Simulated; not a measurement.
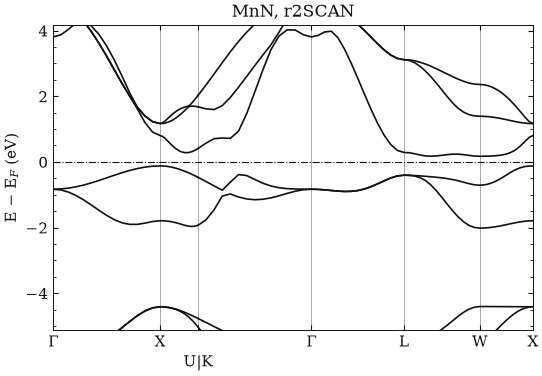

Band structure. Energies are counted from the Fermi level.

Question: Which Bravais lattice do the labels of the path belong to?

Answer: A face-centred cubic lattice: the path Γ–X–U|K–Γ–L–W–X runs through the special points of its Brillouin zone.

Structure: MnN, space group F-43m, 2 atoms in the cell.

Computed with an electronic-structure code: DFT r2SCAN, scalar-relativistic, plane waves, PAW, no spin polarisation, 22×22×22 k mesh, 500 eV cutoff.

Question: What does the band structure say about the gap?

Answer: A semiconductor. The gap along this path is 0.29 eV and indirect, from the valence-band top at X to the conduction-band bottom at W; the smallest direct gap is 0.55 eV, between X and U.

Question: What are the direct gaps at W, X and Γ?

Answer: The direct gaps are 0.88 eV at W, 0.93 eV at X and 4.64 eV at Γ.

The cell is at −5 GPa in this functional.

Timing: a run of the r2SCAN single point behind this (2 atoms in its input) needed 63 s of wall time on one thread of Arm Neoverse V2, with a peak memory of 0.47 GiB. The host was shared, and the program was a development build.
